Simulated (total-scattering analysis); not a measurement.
# Heating fcc Pd: what happens to the pair distribution function

500 atoms of fcc Pd were heated step by step at zero pressure. The method: classical molecular dynamics, EAM universal-3 functions (Foiles, Baskes and Daw, Phys. Rev. B 33, 7983 (1986)). On the left stands the X-ray G(r) at four temperatures, each an average over 5.2 ps, on the right the mean square displacement along one direction. The run at 1680 K is left out, neither a sound crystal nor a full liquid.

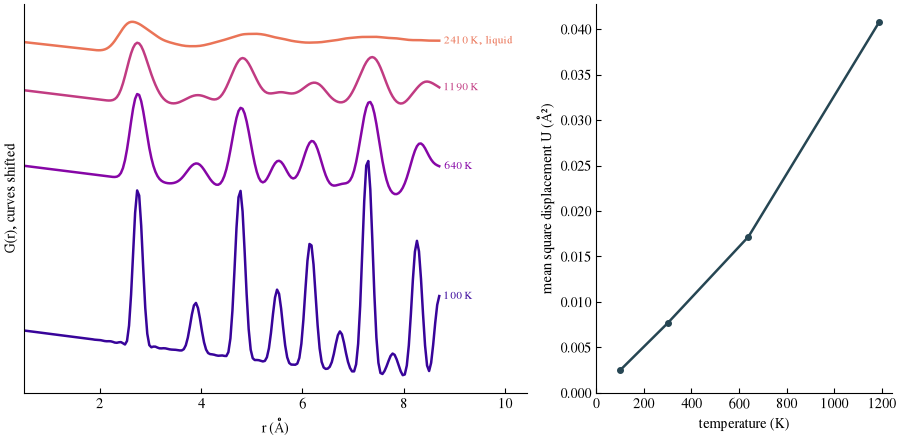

The peaks of G(r) are the distances between atoms; small ripples between them can come from the limited range of Q. Heating makes them wider and lower, since every atom swings further: U of Pd grows from 0.0076 Å² at 300 K to 0.041 Å² at 1190 K. Over that range T rises 4.0-fold and U 5.3-fold, more than in proportion, since the vibrations aren't quite harmonic. The motion is classical, so U goes to zero with the temperature; real atoms keep their zero-point motion. The crystal still holds at 1190 K, and the run at 2410 K is liquid. A periodic crystal has no surface where melting could begin and overheats, so these runs only say that the potential's melting point lies below 2410 K.

Values given without a source come from calculations.

Cost of the run (LAMMPS, dynamics of 29001 steps in all, Pd, 500 atoms): 9.5 s of wall time on 1 thread of AMD EPYC 9R45 (Zen 5), shared host.
